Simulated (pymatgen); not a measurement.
# The Debye–Waller factor in a powder pattern: K₂NiP₄H₈O₁₆

K₂NiP₄H₈O₁₆ in the triclinic space group P1̄, a = 6.855 Å, b = 7.312 Å, c = 7.561 Å, α = 81.0°, β = 72.3° and γ = 83.7°. The lines were computed for Cu Kα radiation (1.5418 Å) by kinematic theory, once with the atoms at rest and then with B factors that average 1.74 Å², 3.49 Å² and 6.98 Å². Each pattern is scaled to its strongest line; the right panel compares each line with its height for atoms at rest, relative to the line at the lowest angle.

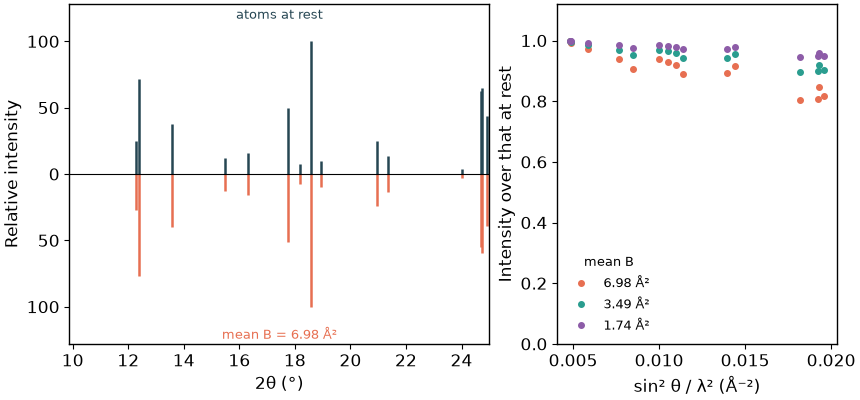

Thermal motion leaves every line where it is and weakens it by exp(−2B sin² θ/λ²), the more the higher the angle. (002) at 24.93°, the line at the highest angle that all runs share, keeps 82 % of its intensity when B averages 6.98 Å², measured against (010) at 12.28°. The formula with that mean B gives 81 %.

What the underlying runs cost (pymatgen, X-ray powder pattern, K2NiP4H8O16): 4 runs, 1.4 s each, on 1 thread of Arm Neoverse V2, shared host.
